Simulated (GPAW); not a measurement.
# Energy loss in PbTe at growing momentum

PbTe (space group Fm3̄m, No. 225); a = 6.462 Å. GPAW computed the loss function with PBE in the random-phase approximation, with local fields, on 9 × 9 × 9 k-points and with Lorentzian lines of 0.40 eV full width. Each curve belongs to one momentum that the fast electron hands over, and is widened by a Gaussian of 0.8 eV, much as a spectrometer would do.

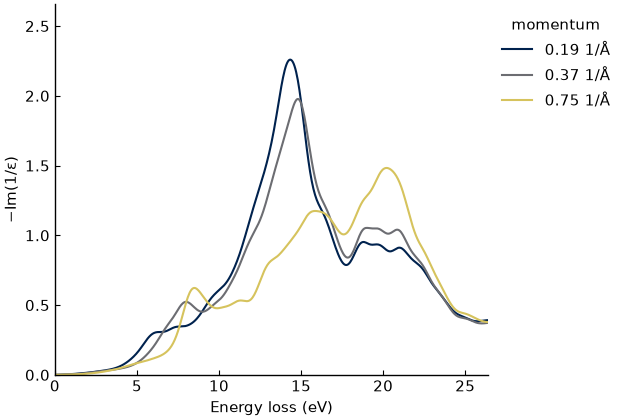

| momentum (1/Å) | highest point (eV) | its height |
| --- | --- | --- |
| 0.19 | 14.4 | 2.26 |
| 0.37 | 14.8 | 1.98 |
| 0.75 | 20.2 | 1.48 |

The highest point moves up with momentum, from 14.4 to 20.2 eV. Such a step can come from weight that passes from one maximum to another, rather than from one excitation that shifts. The momentum points along a body diagonal of the cube.

Small ripples in the curves can come from the mesh.

Wall times in the study that this comes from, which may hold more runs than are used here (GPAW, PBE, TePb, 2 atoms, cutoff 500 eV), all on 1 thread of Arm Neoverse V1, shared host:

| run | k-mesh | local-field cutoff | wall time |
| --- | --- | --- | --- |
| SCF | 6×6×6 | – | 7.1 s |
| states at fixed density | 9×9×9 | – | 78 s |
| loss spectrum | 9×9×9 | 60 eV | 51 s |

Each time is that of one step. Some steps read the files of earlier runs, which need not all be listed here.
